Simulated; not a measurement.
Band edges of one free-standing YBrO layer cut from the bulk crystal (space group of the slab cell P4/nmm).

Input file:

```yaml
crystal:
  lattice:
    - [3.84086706, 0.0, 0.0]
    - [0.0, 3.84086706, 0.0]
    - [0.0, 0.0, 18.55277504]
  atoms:
    - { symbol: "Y", position: [0.0, 0.5, 0.56064989] }
    - { symbol: "Y", position: [0.5, 0.0, 0.43935011] }
    - { symbol: Br, position: [0.0, 0.5, 0.3503519] }
    - { symbol: Br, position: [0.5, 0.0, 0.6496481] }
    - { symbol: O, position: [0.0, 0.0, 0.5] }
    - { symbol: O, position: [0.5, 0.5, 0.5] }
basis:
  ecutwfc: 420
kpoints:
  mp_grid: { grid: [18, 18, 1] }
hamiltonian:
  xc: pbe
scf:
  occupations: { method: gaussian, width: 0.05 }
output:
  forces: true
  eigenvalues: true
  eigenstates:
    nscf_kmesh: { grid: [38, 38, 1] }
    top_band: c12
    de_dk: true
    localisation: true
checkpoint:
  write: ck
  compress: false
  write_wavefunctions: false
  write_every: 100000
magnetization:
  noncollinear: true
  spin_orbit: true
```

Run with:

```sh
dft run input.yaml --threads 2 --pin off --max-ram 5120MiB --backend cpu --events-out ev --progress --plain --runs-dir out
```

Method: DFT PBE, spin-orbit coupling, plane waves, PAW; levels and slopes on a dense k mesh at the converged density. Non-magnetic. With an inversion centre and no moment every band is doubly degenerate; a pair is shown and named once. Mesh 38×38×1, interpolated with the band slopes. Unrelaxed database geometry. The cell comes from a database of computed structures, not from a measurement.

Masses come from a second pass at points close to the extrema; at the energies drawn a band may no longer be parabolic.

The gap is direct, 4.58 eV at this level of theory (semilocal functionals give gaps that are too small, and can reorder valleys that lie close).

Valence band: one maximum at Γ, mass 0.73 mₑ in all directions. Band pair 47/48 forms the valence edge.
Conduction band: one minimum at Γ, mass 0.44 mₑ in all directions; four equivalent minima on the M–Γ line, 0.17 eV above the edge, principal masses 1.10 and 1.30 mₑ; four equivalent minima on the Γ–X line, 0.74 eV above the edge, principal masses 0.44 and 0.89 mₑ. Band pair 49/50 forms the conduction edge; band pair 51/52 begins 0.09 eV higher (at Γ).

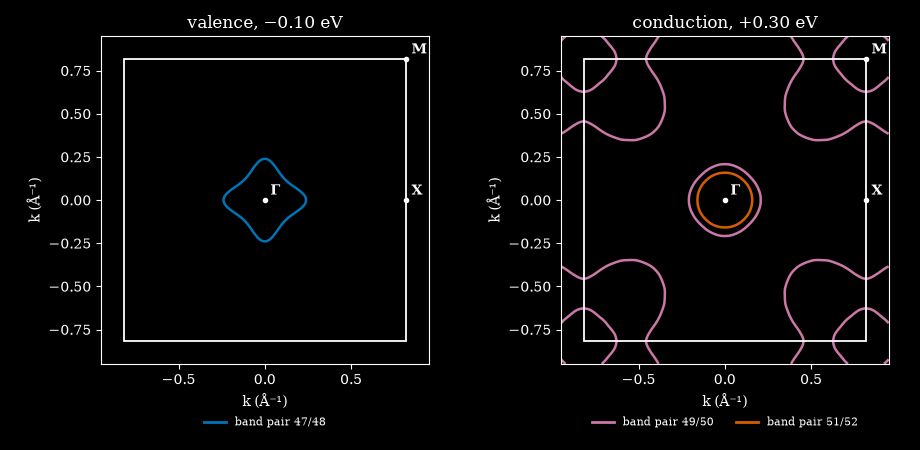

Constant-energy contours near the two band edges, measured from each edge.

Cost: 7.1 min on 2 threads of Intel(R) Xeon(R) Platinum 8375C CPU @ 2.90GHz (Ice Lake), with other jobs on the host, peak memory 3.3 GiB.
